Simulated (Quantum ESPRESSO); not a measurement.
# The states of the two spins in GdIn3, part 2 of 2

Where do the states of the two spins of GdIn3 lie?

Quantum ESPRESSO 7.5; PBE with U = 4.8 eV on Gd f (atomic projectors); plane waves with SSSP 1.3 efficiency PBE potentials, no spin-orbit coupling.

So far, absolute magnetization (μB): step 2 (the magnetic state) 14.9.

## Step 3: Post-processing

Level of this step: PBE with U = 4.8 eV on Gd f (atomic projectors); plane waves with SSSP 1.3 efficiency PBE potentials, no spin-orbit coupling, projections on orthogonalised atomic orbitals (Quantum ESPRESSO).

File projwfc.in:

```
&PROJWFC
  prefix = 'pwscf'
  outdir = './tmp'
  filpdos = 'pdos'
  ngauss = 0
  degauss = 0.01
  DeltaE = 0.05
  Emin = 3.24
  Emax = 17.24
/
```

Started as:

```
$ OMP_NUM_THREADS=1 mpirun -n 4 projwfc.x -nk 4 -in projwfc.in > projwfc.out
```

What it wrote:

```text
[banner, memory and clock lines left out]
Program PROJWFC v.7.5 starts

     [... lines left out ...]
     file Gd.paw.z_18.atompaw.wentzcovitch.v1.2.upf: wavefunction(s)  6S 0P 5D 0D 4F 0F renormalized
     file Gd.paw.z_18.atompaw.wentzcovitch.v1.2.upf: wavefunction(s)  6S 0P 5D 0D 4F 0F renormalized
     file In.pbe-dn-rrkjus_psl.0.2.2.UPF: wavefunction(s)  5S renormalized

     IMPORTANT: XC functional enforced from input :
     Exchange-correlation= PBE
                           (   1   4   3   4   0   0   0)
     Any further DFT definition will be discarded
     Please, verify this is what you really want

     G-vector sticks info

     Gaussian broadening (read from input): ngauss,degauss=   0    0.010000

     Calling projwave ....

  Problem Sizes
  natomwfc =          118
  nbnd     =           75
  nkstot   =           48
  npwx     =         8136
  nkb      =          172

     Atomic states used for projection
     (read from pseudopotential files):

     state #   1: atom   1 (Gd1), wfc  1 (l=0 m= 1)
     state #   2: atom   1 (Gd1), wfc  2 (l=0 m= 1)
     state #   3: atom   1 (Gd1), wfc  3 (l=1 m= 1)
     state #   4: atom   1 (Gd1), wfc  3 (l=1 m= 2)
     state #   5: atom   1 (Gd1), wfc  3 (l=1 m= 3)
     state #   6: atom   1 (Gd1), wfc  4 (l=1 m= 1)
     state #   7: atom   1 (Gd1), wfc  4 (l=1 m= 2)
     state #   8: atom   1 (Gd1), wfc  4 (l=1 m= 3)
     state #   9: atom   1 (Gd1), wfc  5 (l=2 m= 1)
     state #  10: atom   1 (Gd1), wfc  5 (l=2 m= 2)
     state #  11: atom   1 (Gd1), wfc  5 (l=2 m= 3)
     state #  12: atom   1 (Gd1), wfc  5 (l=2 m= 4)
     state #  13: atom   1 (Gd1), wfc  5 (l=2 m= 5)
     state #  14: atom   1 (Gd1), wfc  6 (l=2 m= 1)
     state #  15: atom   1 (Gd1), wfc  6 (l=2 m= 2)
     state #  16: atom   1 (Gd1), wfc  6 (l=2 m= 3)
     state #  17: atom   1 (Gd1), wfc  6 (l=2 m= 4)
     state #  18: atom   1 (Gd1), wfc  6 (l=2 m= 5)
     state #  19: atom   1 (Gd1), wfc  7 (l=3 m= 1)
     state #  20: atom   1 (Gd1), wfc  7 (l=3 m= 2)
     state #  21: atom   1 (Gd1), wfc  7 (l=3 m= 3)
     state #  22: atom   1 (Gd1), wfc  7 (l=3 m= 4)
     state #  23: atom   1 (Gd1), wfc  7 (l=3 m= 5)
     state #  24: atom   1 (Gd1), wfc  7 (l=3 m= 6)
[...]
state #  49: atom   2 (Gd2), wfc  6 (l=2 m= 4)
     state #  50: atom   2 (Gd2), wfc  6 (l=2 m= 5)
     state #  51: atom   2 (Gd2), wfc  7 (l=3 m= 1)
     state #  52: atom   2 (Gd2), wfc  7 (l=3 m= 2)
     state #  53: atom   2 (Gd2), wfc  7 (l=3 m= 3)
     state #  54: atom   2 (Gd2), wfc  7 (l=3 m= 4)
     state #  55: atom   2 (Gd2), wfc  7 (l=3 m= 5)
     state #  56: atom   2 (Gd2), wfc  7 (l=3 m= 6)
     state #  57: atom   2 (Gd2), wfc  7 (l=3 m= 7)
     state #  58: atom   2 (Gd2), wfc  8 (l=3 m= 1)
     state #  59: atom   2 (Gd2), wfc  8 (l=3 m= 2)
     state #  60: atom   2 (Gd2), wfc  8 (l=3 m= 3)
     state #  61: atom   2 (Gd2), wfc  8 (l=3 m= 4)
     state #  62: atom   2 (Gd2), wfc  8 (l=3 m= 5)
     state #  63: atom   2 (Gd2), wfc  8 (l=3 m= 6)
     state #  64: atom   2 (Gd2), wfc  8 (l=3 m= 7)
     state #  65: atom   3 (In ), wfc  1 (l=0 m= 1)
     state #  66: atom   3 (In ), wfc  2 (l=1 m= 1)
     state #  67: atom   3 (In ), wfc  2 (l=1 m= 2)
     state #  68: atom   3 (In ), wfc  2 (l=1 m= 3)
     state #  69: atom   3 (In ), wfc  3 (l=2 m= 1)
     state #  70: atom   3 (In ), wfc  3 (l=2 m= 2)
     state #  71: atom   3 (In ), wfc  3 (l=2 m= 3)
     state #  72: atom   3 (In ), wfc  3 (l=2 m= 4)
     state #  73: atom   3 (In ), wfc  3 (l=2 m= 5)
     state #  74: atom   4 (In ), wfc  1 (l=0 m= 1)
     state #  75: atom   4 (In ), wfc  2 (l=1 m= 1)
     state #  76: atom   4 (In ), wfc  2 (l=1 m= 2)
     state #  77: atom   4 (In ), wfc  2 (l=1 m= 3)
     state #  78: atom   4 (In ), wfc  3 (l=2 m= 1)
     state #  79: atom   4 (In ), wfc  3 (l=2 m= 2)
     state #  80: atom   4 (In ), wfc  3 (l=2 m= 3)
     state #  81: atom   4 (In ), wfc  3 (l=2 m= 4)
     state #  82: atom   4 (In ), wfc  3 (l=2 m= 5)
     state #  83: atom   5 (In ), wfc  1 (l=0 m= 1)
     state #  84: atom   5 (In ), wfc  2 (l=1 m= 1)
     state #  85: atom   5 (In ), wfc  2 (l=1 m= 2)
     state #  86: atom   5 (In ), wfc  2 (l=1 m= 3)
     state #  87: atom   5 (In ), wfc  3 (l=2 m= 1)
     state #  88: atom   5 (In ), wfc  3 (l=2 m= 2)
[...]
state # 103: atom   7 (In ), wfc  2 (l=1 m= 2)
     state # 104: atom   7 (In ), wfc  2 (l=1 m= 3)
     state # 105: atom   7 (In ), wfc  3 (l=2 m= 1)
     state # 106: atom   7 (In ), wfc  3 (l=2 m= 2)
     state # 107: atom   7 (In ), wfc  3 (l=2 m= 3)
     state # 108: atom   7 (In ), wfc  3 (l=2 m= 4)
     state # 109: atom   7 (In ), wfc  3 (l=2 m= 5)
     state # 110: atom   8 (In ), wfc  1 (l=0 m= 1)
     state # 111: atom   8 (In ), wfc  2 (l=1 m= 1)
     state # 112: atom   8 (In ), wfc  2 (l=1 m= 2)
     state # 113: atom   8 (In ), wfc  2 (l=1 m= 3)
     state # 114: atom   8 (In ), wfc  3 (l=2 m= 1)
     state # 115: atom   8 (In ), wfc  3 (l=2 m= 2)
     state # 116: atom   8 (In ), wfc  3 (l=2 m= 3)
     state # 117: atom   8 (In ), wfc  3 (l=2 m= 4)
     state # 118: atom   8 (In ), wfc  3 (l=2 m= 5)

 [... projections of the bands left out ...]

Lowdin Charges:

     Atom #   1: total charge =  18.3730, s =  2.2753, p =  6.1006, d =  2.6744, f =  7.3227
                 spin up      =  12.8512, s =  1.1483,
                 spin up      =  12.8512, p =  3.0538, pz=  1.0173, px=  1.0191, py=  1.0173,
                 spin up      =  12.8512, d =  1.5121, dz2=  0.2735, dxz=  0.3280, dyz=  0.3168, dx2-y2=  0.2659, dxy=  0.3280,
                 spin up      =  12.8512, f =  7.1370, fz3=  1.0221, fxz2=  1.0175, fyz2=  1.0166, fzx2-zy2=  1.0141, fxyz=  1.0269, fx3-3xy2=  1.0202, f3yx2-y3=  1.0195,
                 spin down    =   5.5218, s =  1.1269,
                 spin down    =   5.5218, p =  3.0468, pz=  1.0161, px=  1.0145, py=  1.0161,
                 spin down    =   5.5218, d =  1.1623, dz2=  0.2082, dxz=  0.2455, dyz=  0.2500, dx2-y2=  0.2131, dxy=  0.2455,
                 spin down    =   5.5218, f =  0.1857, fz3=  0.0326, fxz2=  0.0242, fyz2=  0.0250, fzx2-zy2=  0.0199, fxyz=  0.0299, fx3-3xy2=  0.0266, f3yx2-y3=  0.0276,
                 polarization =   7.3295, s =  0.0214, p =  0.0070, d =  0.3498, f =  6.9513
     Atom #   2: total charge =  18.3729, s =  2.2752, p =  6.1006, d =  2.6743, f =  7.3227
                 spin up      =   5.5217, s =  1.1269,
                 spin up      =   5.5217, p =  3.0468, pz=  1.0161, px=  1.0145, py=  1.0161,
                 spin up      =   5.5217, d =  1.1623, dz2=  0.2082, dxz=  0.2455, dyz=  0.2500, dx2-y2=  0.2131, dxy=  0.2455,
                 spin up      =   5.5217, f =  0.1857, fz3=  0.0326, fxz2=  0.0242, fyz2=  0.0250, fzx2-zy2=  0.0199, fxyz=  0.0299, fx3-3xy2=  0.0266, f3yx2-y3=  0.0276,
                 spin down    =  12.8512, s =  1.1483,
                 spin down    =  12.8512, p =  3.0538, pz=  1.0173, px=  1.0191, py=  1.0173,
                 spin down    =  12.8512, d =  1.5120, dz2=  0.2735, dxz=  0.3279, dyz=  0.3168, dx2-y2=  0.2659, dxy=  0.3279,
                 spin down    =  12.8512, f =  7.1370, fz3=  1.0221, fxz2=  1.0175, fyz2=  1.0166, fzx2-zy2=  1.0141, fxyz=  1.0269, fx3-3xy2=  1.0202, f3yx2-y3=  1.0195,
                 polarization =  -7.3295, s = -0.0214, p = -0.0070, d = -0.3497, f = -6.9513
     Atom #   3: total charge =  12.8623, s =  1.1007, p =  1.9521, d =  9.8096, f =  0.0000
                 spin up      =   6.4312, s =  0.5503,
                 spin up      =   6.4312, p =  0.9760, pz=  0.3506, px=  0.3501, py=  0.2753,
                 spin up      =   6.4312, d =  4.9048, dz2=  0.9819, dxz=  0.9652, dyz=  0.9866, dx2-y2=  0.9846, dxy=  0.9866,
                 spin up      =   6.4312, f =  0.0000, fz3=  0.0000, fxz2=  0.0000, fyz2=  0.0000, fzx2-zy2=  0.0000, fxyz=  0.0000, fx3-3xy2=  0.0000, f3yx2-y3=  0.0000,
                 spin down    =   6.4312, s =  0.5503,
                 spin down    =   6.4312, p =  0.9760, pz=  0.3506, px=  0.3501, py=  0.2753,
                 spin down    =   6.4312, d =  4.9048, dz2=  0.9819, dxz=  0.9652, dyz=  0.9866, dx2-y2=  0.9846, dxy=  0.9866,
                 spin down    =   6.4312, f =  0.0000, fz3=  0.0000, fxz2=  0.0000, fyz2=  0.0000, fzx2-zy2=  0.0000, fxyz=  0.0000, fx3-3xy2=  0.0000, f3yx2-y3=  0.0000,
                 polarization =   0.0000, s =  0.0000, p =  0.0000, d = -0.0000, f =  0.0000
     Atom #   4: total charge =  12.8623, s =  1.1007, p =  1.9521, d =  9.8096, f =  0.0000
                 spin up      =   6.4312, s =  0.5503,
                 spin up      =   6.4312, p =  0.9760, pz=  0.3506, px=  0.3501, py=  0.2753,
                 spin up      =   6.4312, d =  4.9048, dz2=  0.9819, dxz=  0.9652, dyz=  0.9866, dx2-y2=  0.9846, dxy=  0.9866,
                 spin up      =   6.4312, f =  0.0000, fz3=  0.0000, fxz2=  0.0000, fyz2=  0.0000, fzx2-zy2=  0.0000, fxyz=  0.0000, fx3-3xy2=  0.0000, f3yx2-y3=  0.0000,
                 spin down    =   6.4312, s =  0.5503,
                 spin down    =   6.4312, p =  0.9760, pz=  0.3506, px=  0.3501, py=  0.2753,
                 spin down    =   6.4312, d =  4.9048, dz2=  0.9819, dxz=  0.9652, dyz=  0.9866, dx2-y2=  0.9846, dxy=  0.9866,
```

Run time: 9.8 s. Hardware: 4 MPI ranks of Intel Xeon Platinum 8375C at 2.90GHz (Ice Lake), shared host; peak memory 1.8 GiB.

The density of states has structure finer than the step of the table below, so its rows give means over 1 eV, whole bins alone (the curve runs from -9.00 to 4.85 eV). Peaks (eV: height): up -7.6: 29.1, 2.5: 21.5; down -7.6: 29.1, 2.5: 21.4; Gd1 f up -7.6: 28.7; Gd1 f down 2.5: 18.2; Gd2 f up 2.5: 18.2.

Gaussian broadening of 0.136 eV on the SCF mesh. Density of states against energy, zero at the Fermi level; means over each step; 7 of 8 lines; values in states/eV/cell:

```tsv
energy (eV)	up	down	Gd1 f up	Gd1 f down	Gd2 f up	Gd2 f down	In3 p up
-8	7.13	7.12	6.49	0	0	6.49	0.0343
-7	1.52	1.52	0.483	7.0e-5	7.0e-5	0.485	0.0710
-6	0.851	0.851	0.00179	1.6e-4	1.6e-4	0.00179	0.0573
-5	1.85	1.85	0.00305	8.8e-4	8.8e-4	0.00305	0.0976
-4	0.928	0.928	0.00112	9.0e-4	9.0e-4	0.00112	0.0497
-3	1.12	1.12	9.5e-4	0.00146	0.00146	9.5e-4	0.0969
-2	1.91	1.91	7.0e-4	0.00254	0.00254	7.0e-4	0.209
-1	2.66	2.66	4.9e-4	0.00710	0.00710	4.9e-4	0.246
0	1.58	1.58	2.6e-4	0.0202	0.0202	2.6e-4	0.112
1	2.12	2.12	1.7e-4	0.0926	0.0926	1.7e-4	0.150
2	6.60	6.60	1.1e-4	3.74	3.74	1.1e-4	0.147
3	6.48	6.48	1.0e-4	2.99	3.00	1.0e-4	0.145
4	2.03	2.03	4.8e-5	0.0392	0.0393	4.8e-5	0.0885
```

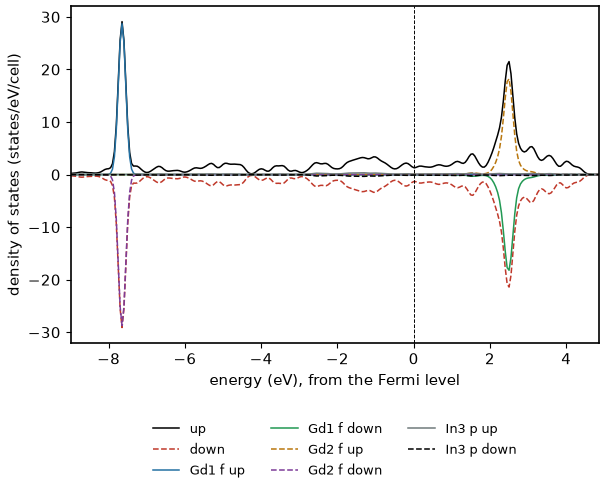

Density of states, plotted against energy. Down spins are drawn negative.

## Step 4: Outcome

```
state                      : antiferromagnetic
largest moment in a sphere : 7.19 μB
```

**Reading.** The most distinct maxima of the density of states (up) lie at -7.65 and 2.50 eV, the highest at -7.65 eV. These are Kohn–Sham states without spin–orbit coupling, on the mesh of the self-consistent run. The moments are opposed on like sites, so the totals of the two spins are equal and the projections on single atoms show the splitting. The 4f shell is half filled, so the spin-only picture is fair. Energies are free energies at an electronic temperature of 1160 K, which lowers moments and differences where the moments are itinerant.

[Logs and program files are shortened in this print: banners, set-up blocks, solver, clock and traceback lines can be left out without a mark of their own.]

[Logs are printed without paths, hosts, clocks, repeated set-up lines and the standing remarks that a program may print on its own settings, such as how far it seeks lower states.]

[Hosts, paths, dates, database ids (printed as entryN), source tags and the programs' standing remarks are cut or masked in the printed files.]

[Where a cell is said to come from a database of computed structures, the database is the Materials Project.]
